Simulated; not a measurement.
# C2H2AlF: single points with varied inputs

Aim: run C2H2AlF under a spread of inputs, and see what each costs and gives.

Computed with an electronic-structure code, Gaussian basis. Level: the settings change from run to run.

**1. The geometry**

An earlier PBE0-D4 in a triple-zeta def2 set relaxation fixed the geometry.

6 atoms, charge 0, spin multiplicity 1.

Atoms are counted from 1 here; the program's logs count them from 0.

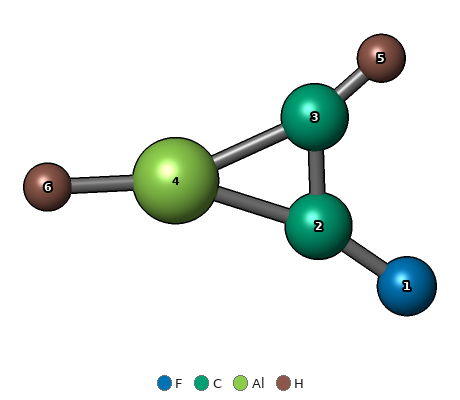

The structure; fluorine blue, carbon teal, aluminium green, hydrogen brown; atoms are numbered from 1 in the order of the file.

**2. wPBEh/x2c-TZVPPall**

This run has charge +1, multiplicity 2, atoms shaken by 0.08 Å, a point charge of 2.00 e beside it.

The input, in.yaml:

```yaml
crystal:
  periodic: [false, false, false]
  atoms:
    - {symbol: F, position_ang: [-0.241318, -2.027282, 0.945250]}
    - {symbol: C, position_ang: [-0.080974, -0.773389, 0.383346]}
    - {symbol: C, position_ang: [0.843787, 0.062561, 0.020625]}
    - {symbol: Al, position_ang: [-0.903254, 0.787512, -0.325478]}
    - {symbol: H, position_ang: [1.952302, -0.134904, 0.019021]}
    - {symbol: H, position_ang: [-1.796683, 1.945034, -0.790389]}
basis:
  gaussian: {orbitals: x2c-TZVPPall, point_charges: [{charge: 2.00, position_ang: [4.967, -0.530, -0.235]}]}
total_charge: 1
magnetization: {spin_polarized: true, initial_magnetization: 1}
hamiltonian: {xc: {name: wPBEh}}
```

The run is started by

```sh
dft run in.yaml --threads 2 --pin off --events-out ev --progress --plain --max-ram 4352MiB
```

The log of the run:

```text
Functional definition: wPBEh
  name "wPBEh"
  cite "Heyd, Scuseria & Ernzerhof, J. Chem. Phys. 118, 8207 (2003) doi:10.1063/1.1564060"
  cite "Krukau, Vydrov, Izmaylov & Scuseria, J. Chem. Phys. 125, 224106 (2006) doi:10.1063/1.2404663"
  cite "Heyd & Scuseria, J. Chem. Phys. 120, 7274 (2004) doi:10.1063/1.1668634"
  cite "Ernzerhof & Perdew, J. Chem. Phys. 109, 3313 (1998) doi:10.1063/1.476928"
  cite "Perdew, Burke & Ernzerhof, Phys. Rev. Lett. 77, 3865 (1996) doi:10.1103/PhysRevLett.77.3865"
  parent pbe
  parameter a = 0.25
  parameter omega = 0.11/bohr
  exchange = wpbe_x - a*pbe_x_sr(omega) + a*exact_x_sr(omega)
  correlation = pbe_c
920 factors; their error is unknown
82 factors; integrals over basis functions are off by at most 6.4e-7 eV
mean field evaluation 1: about -11389.9254 eV, gradient 6.3e1 eV
mean field evaluation 2: about -11166.0699 eV, gradient 1.9e2 eV
mean field evaluation 4: about -11405.6371 eV, gradient 4.6e1 eV
mean field evaluation 8: about -11413.2232 eV, gradient 7.8e-1 eV
mean field evaluation 16: about -11413.2664 eV, gradient 1.6e-3 eV
mean field -11413.26639060 eV, -419.4298036648 hartree, gradient 1.7e-5 eV, S^2 0.756132; 2 other end points of the search recorded, 0 dependent functions left out
reference -11413.26642945 eV, -419.4298050924 hartree; 18, 17 occupied and 145, 146 virtual orbitals, 920 factors
Total energy: -11413.26642945 eV, -419.4298050924 hartree
Relativity: scalar
```

It took 5.5 s on 2 threads of Arm Neoverse V1, shared host; peak memory 0.38 GiB.

⟨S²⟩ 0.756.

**3. r2SCAN50/def2-SVP**

Set apart from the defaults: unrestricted orbitals, atoms shaken by 0.03 Å.

The input, in.yaml:

```yaml
crystal:
  periodic: [false, false, false]
  atoms:
    - {symbol: F, position_ang: [-0.053138, -1.912598, 0.868527]}
    - {symbol: C, position_ang: [-0.132913, -0.779302, 0.337394]}
    - {symbol: C, position_ang: [0.929711, 0.091089, -0.068033]}
    - {symbol: Al, position_ang: [-0.805118, 0.887047, -0.361119]}
    - {symbol: H, position_ang: [1.944096, -0.140243, -0.015377]}
    - {symbol: H, position_ang: [-1.783499, 2.006895, -0.846285]}
basis:
  gaussian: {orbitals: def2-SVP}
magnetization: {spin_polarized: true, initial_magnetization: 0}
hamiltonian: {xc: {name: r2SCAN50}}
output: {forces: true}
```

Launched as before.

The log of the run:

```text
Functional definition: r2SCAN50
  name "r2SCAN50"
  cite "Bursch, Neugebauer, Ehlert & Grimme, J. Chem. Phys. 156, 134105 (2022) doi:10.1063/5.0086040"
  cite "Furness, Kaplan, Ning, Perdew & Sun, J. Phys. Chem. Lett. 11, 8208 (2020) doi:10.1021/acs.jpclett.0c02405"
  cite "Furness, Kaplan, Ning, Perdew & Sun, J. Phys. Chem. Lett. 11, 9248 (2020) doi:10.1021/acs.jpclett.0c03077"
  parent r2scan
  parameter a = 0.5
  parameter k0 = 0.174
  parameter k1 = 0.065
  parameter a1 = 4.9479
  exchange = (1 - a)*r2scan_x(k0 = k0, k1 = k1, a1 = a1) + a*exact_x
  correlation = r2scan_c
682 factors; integrals over basis functions are off by at most 1.4e-3 eV
mean field evaluation 1: about -11403.3288 eV, gradient 2.6e1 eV
mean field evaluation 2: about -11402.6262 eV, gradient 2.7e1 eV
mean field evaluation 4: about -11406.9818 eV, gradient 1.4e0 eV
mean field evaluation 8: about -11407.0216 eV, gradient 5.3e-2 eV
mean field evaluation 16: about -11407.0216 eV, gradient 6.0e-5 eV
mean field -11407.02161335 eV, -419.2003123338 hartree, gradient 6.0e-5 eV, S^2 0.000000; 0 other end points of the search recorded, 0 dependent functions left out
the calculation of the forces begins
reference -11407.02162002 eV, -419.2003125789 hartree; 18, 18 occupied and 52, 52 virtual orbitals, 682 factors
Total energy: -11407.02162002 eV, -419.2003125789 hartree
Atom 0 at    -0.053138    -1.912598     0.868527 Å, force     0.219384    -2.494446     1.048626 eV/Å
Atom 1 at    -0.132913    -0.779302     0.337394 Å, force     1.458332     5.544516    -2.287652 eV/Å
Atom 2 at     0.929711     0.091089    -0.068033 Å, force    -5.273497    -1.270978     0.568066 eV/Å
Atom 3 at    -0.805118     0.887047    -0.361119 Å, force     1.629420    -1.462498     0.515316 eV/Å
Atom 4 at     1.944096    -0.140243    -0.015377 Å, force     1.976547    -0.226632     0.093133 eV/Å
Atom 5 at    -1.783499     2.006895    -0.846285 Å, force    -0.010187    -0.089962     0.062510 eV/Å
Dipole moment:    -0.209676     0.321942    -0.126783 e Å
```

Wall time 3.4 s (2 threads of Arm Neoverse V1, shared host).

Largest force 6.173 eV/Å, dipole 1.94 D, ⟨S²⟩ 0.000.

**4. HSE06/def2-mTZVP**

Set apart from the defaults: atoms shaken by 0.15 Å, finite nuclei, D4 dispersion, high accuracy.

The input, in.yaml:

```yaml
crystal:
  periodic: [false, false, false]
  atoms:
    - {symbol: F, position_ang: [-0.061442, -1.807905, 0.550858]}
    - {symbol: C, position_ang: [-0.050537, -0.947086, 0.391210]}
    - {symbol: C, position_ang: [0.885401, -0.024972, -0.296988]}
    - {symbol: Al, position_ang: [-0.743289, 0.722182, -0.049777]}
    - {symbol: H, position_ang: [1.973302, -0.085507, 0.146218]}
    - {symbol: H, position_ang: [-1.707924, 2.175950, -0.712722]}
basis:
  gaussian: {orbitals: def2-mTZVP, nuclear_model: gaussian}
hamiltonian: {xc: {name: HSE06}, dispersion: d4}
accuracy: high
output: {forces: true}
```

Same command.

The log of the run:

```text
Functional definition: HSE06
  name "HSE06"
  cite "Heyd, Scuseria & Ernzerhof, J. Chem. Phys. 118, 8207 (2003) doi:10.1063/1.1564060"
  cite "Krukau, Vydrov, Izmaylov & Scuseria, J. Chem. Phys. 125, 224106 (2006) doi:10.1063/1.2404663"
  cite "Heyd & Scuseria, J. Chem. Phys. 120, 7274 (2004) doi:10.1063/1.1668634"
  cite "Ernzerhof & Perdew, J. Chem. Phys. 109, 3313 (1998) doi:10.1063/1.476928"
  cite "Perdew, Burke & Ernzerhof, Phys. Rev. Lett. 77, 3865 (1996) doi:10.1103/PhysRevLett.77.3865"
  parent pbe
  parameter a = 0.25
  parameter omega = 0.11/bohr
  # The whole range is PBE's own exchange, as in plane waves. The composition of these papers is wPBEh.
  exchange = pbe_x - a*pbe_x_sr(omega) + a*exact_x_sr(omega)
  correlation = pbe_c
1699 factors; integrals over basis functions are off by at most 3.9e-9 eV
101 factors; integrals over basis functions are off by at most 1.4e-9 eV
mean field evaluation 1: about -11385.2860 eV, gradient 6.8e1 eV
mean field evaluation 2: about -11333.4176 eV, gradient 1.2e2 eV
mean field evaluation 4: about -11395.4379 eV, gradient 1.7e1 eV
mean field evaluation 8: about -11396.4290 eV, gradient 1.5e0 eV
mean field evaluation 16: about -11396.4345 eV, gradient 3.6e-4 eV
mean field -11396.43453126 eV, -418.8112442431 hartree, gradient 1.5e-8 eV, S^2 0.000000; 0 other end points of the search recorded, 0 dependent functions left out
the calculation of the forces begins
reference -11396.43453463 eV, -418.8112443669 hartree; 18, 18 occupied and 67, 67 virtual orbitals, 1699 factors
Total energy: -11396.51556216 eV, -418.8142220738 hartree
Atom 0 at    -0.061442    -1.807905     0.550858 Å, force    -0.341311   -95.044232    19.115105 eV/Å
Atom 1 at    -0.050537    -0.947086     0.391210 Å, force     0.904012    94.245747   -20.295467 eV/Å
Atom 2 at     0.885401    -0.024972    -0.296988 Å, force     2.228630    -1.014335     3.642767 eV/Å
Atom 3 at    -0.743289     0.722182    -0.049777 Å, force    -2.313477     3.445844    -1.508261 eV/Å
Atom 4 at     1.973302    -0.085507     0.146218 Å, force    -1.365531    -0.087950    -1.912569 eV/Å
Atom 5 at    -1.707924     2.175950    -0.712722 Å, force     0.887677    -1.545075     0.958424 eV/Å
Dipole moment:    -0.025943    -0.645284     0.510290 e Å
```

Wall time 4.7 s (2 threads of Arm Neoverse V1, shared host); peak memory 0.25 GiB.

Largest force 96.948 eV/Å, dipole 3.95 D.

**5. B97M-V/6-31G***

The input, in.yaml:

```yaml
crystal:
  periodic: [false, false, false]
  atoms:
    - {symbol: F, position_ang: [-0.062037, -1.970705, 0.877656]}
    - {symbol: C, position_ang: [-0.143186, -0.758847, 0.334568]}
    - {symbol: C, position_ang: [0.881163, 0.038909, -0.060452]}
    - {symbol: Al, position_ang: [-0.780465, 0.835425, -0.361422]}
    - {symbol: H, position_ang: [1.952021, -0.142046, -0.016215]}
    - {symbol: H, position_ang: [-1.805397, 1.933365, -0.820335]}
basis:
  gaussian: {orbitals: "6-31G*"}
hamiltonian: {xc: {name: B97M-V}}
```

Same command.

The log of the run:

```text
Functional definition: B97M-V
  name "B97M-V"
  cite "Mardirossian & Head-Gordon, J. Chem. Phys. 142, 074111 (2015) doi:10.1063/1.4907719"
  cite "Becke, J. Chem. Phys. 107, 8554 (1997) doi:10.1063/1.475007"
  cite "Vydrov & Van Voorhis, J. Chem. Phys. 133, 244103 (2010) doi:10.1063/1.3521275"
  # Of w^i u^j: cxij and so on, Table III.
  parameter cx00 = 1.000
  parameter cx01 = 1.308
  parameter cx02 = 1.901
  parameter cx10 = 0.416
  parameter cx11 = 3.070
  parameter css00 = 1.000
  parameter css02 = -1.855
  parameter css10 = -5.668
  parameter css32 = -20.497
  parameter css42 = -20.364
  parameter cos00 = 1.000
  parameter cos01 = 1.573
  parameter cos03 = -6.298
  parameter cos10 = 2.535
  parameter cos32 = -6.427
  parameter b = 6.0
  parameter c = 0.01
  gx(w, u) = cx00 + cx01*u + cx02*u^2 + (cx10 + cx11*u)*w
  gss(w, u) = css00 + css02*u^2 + css10*w + (css32*w^3 + css42*w^4)*u^2
  gos(w, u) = cos00 + cos01*u + cos03*u^3 + cos10*w + cos32*w^3*u^2
  exchange = spin_sum(e_x_unif_s*gx(b97_w, b97_u_x))
  correlation = spin_sum(e_c_pw_mod_same_spin*gss(b97_w, b97_u_same))
      + integral(e_c_pw_mod_opposite_spin*gos(b97_w_opposite, b97_u_opposite)) + vv10(b, c)
742 factors; their error is unknown
mean field evaluation 1: about -11408.8806 eV, gradient 4.8e1 eV
mean field evaluation 2: about -11378.7169 eV, gradient 1.0e2 eV
mean field evaluation 4: about -11414.5725 eV, gradient 1.3e1 eV
mean field evaluation 8: about -11415.0130 eV, gradient 2.7e-2 eV
mean field evaluation 16: about -11414.9665 eV, gradient 6.5e-6 eV
mean field -11414.96650696 eV, -419.4922817885 hartree, gradient 6.7e-6 eV, S^2 0.000000; 0 other end points of the search recorded, 0 dependent functions left out
reference -11414.96656213 eV, -419.4922838160 hartree; 18, 18 occupied and 50, 50 virtual orbitals, 742 factors
Total energy: -11414.96656213 eV, -419.4922838160 hartree
```

Run time: 3.2 s. Hardware: 2 threads of Arm Neoverse V1, shared host.

**6. BLYP/def2-SVP**

This run has unrestricted orbitals, D4 dispersion, high accuracy, the search for lower states set to light.

Changes to in.yaml since step 5:

```diff
@@ -10,3 +10,6 @@
 basis:
-  gaussian: {orbitals: "6-31G*"}
-hamiltonian: {xc: {name: B97M-V}}
+  gaussian: {orbitals: def2-SVP}
+magnetization: {spin_polarized: true, initial_magnetization: 0}
+hamiltonian: {xc: {name: BLYP}, dispersion: d4}
+accuracy: high
+scf: {lower_state_search: light}
```

Same command.

The log of the run:

```text
Functional definition: BLYP
  name "BLYP"
  cite "Becke, Phys. Rev. A 38, 3098 (1988) doi:10.1103/PhysRevA.38.3098"
  cite "Lee, Yang & Parr, Phys. Rev. B 37, 785 (1988) doi:10.1103/PhysRevB.37.785"
  parameter beta = 0.0042
  parameter a = 0.04918
  parameter b = 0.132
  parameter c = 0.2533
  parameter d = 0.349
  exchange = b88_x(beta = beta)
  correlation = lyp_c(a = a, b = b, c = c, d = d)
1492 factors; integrals over basis functions are off by at most 3.9e-9 eV
mean field evaluation 1: about -11400.7761 eV, gradient 4.3e1 eV
mean field evaluation 2: about -11335.4531 eV, gradient 9.6e1 eV
mean field evaluation 4: about -11409.0519 eV, gradient 2.0e1 eV
mean field evaluation 8: about -11411.0826 eV, gradient 7.5e-2 eV
mean field evaluation 16: about -11411.0735 eV, gradient 8.5e-6 eV
mean field -11411.07347657 eV, -419.3492155607 hartree, gradient 1.4e-8 eV, S^2 0.000000; 0 other end points of the search recorded, 0 dependent functions left out
reference -11411.07352488 eV, -419.3492173358 hartree; 18, 18 occupied and 52, 52 virtual orbitals, 1492 factors
Total energy: -11411.29599313 eV, -419.3573928934 hartree
```

Run time: 3.1 s. Hardware: 2 threads of Arm Neoverse V1, shared host.

⟨S²⟩ 0.000.

[end of part 1 of 2]
